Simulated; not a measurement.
System: SnP.

```yaml
crystal:
  lattice:
    - [3.86579, 0.00000, 0.00000]
    - [0.00000, 3.86579, 0.00000]
    - [0.00000, 0.00000, 6.10443]
  atoms:
    - { symbol: Sn, position: [0.00000, 0.00000, 0.99817] }
    - { symbol: Sn, position: [0.50000, 0.50000, 0.49817] }
    - { symbol: P, position: [0.00000, 0.00000, 0.42983] }
    - { symbol: P, position: [0.50000, 0.50000, 0.92983] }
```

Space group I4mm; computed without spin polarisation.

Level of theory: DFT PBE, scalar-relativistic, plane waves, PAW.

Q: Predict the valence pseudo-density and electron localisation function between the atoms.

A: Sn–P (2.64 Å): ρ at the midpoint is about 0.42 e/Å³; the ELF peaks at about 0.90 in the valence shell of P, 0.9 Å from its nucleus, and is about 0.65 at the midpoint.

Q: Does the calculation make it a metal, or give it a gap?

A: It is metallic or semimetallic at this level of theory: no gap opens.

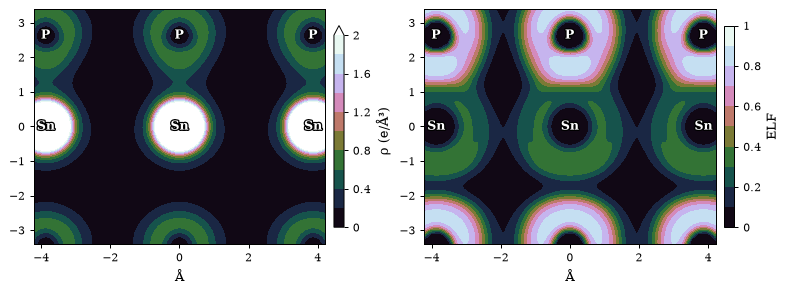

Computed valence pseudo-density and electron localisation function on the (100) plane of the conventional cell, in this order. 

Core electrons are frozen (PAW), and the valence fields are smoothed inside the atomic spheres.

The PBE single point behind this (2 atoms in its input) took 34 s of wall time on one thread of Arm Neoverse V2, with a peak memory of 0.59 GiB. The command was `dft run input.yaml --threads 1 --pin off --max-ram 2048MiB --backend cpu --events-out ev --progress --plain --runs-dir out`. The host was shared, and the program was a development build.
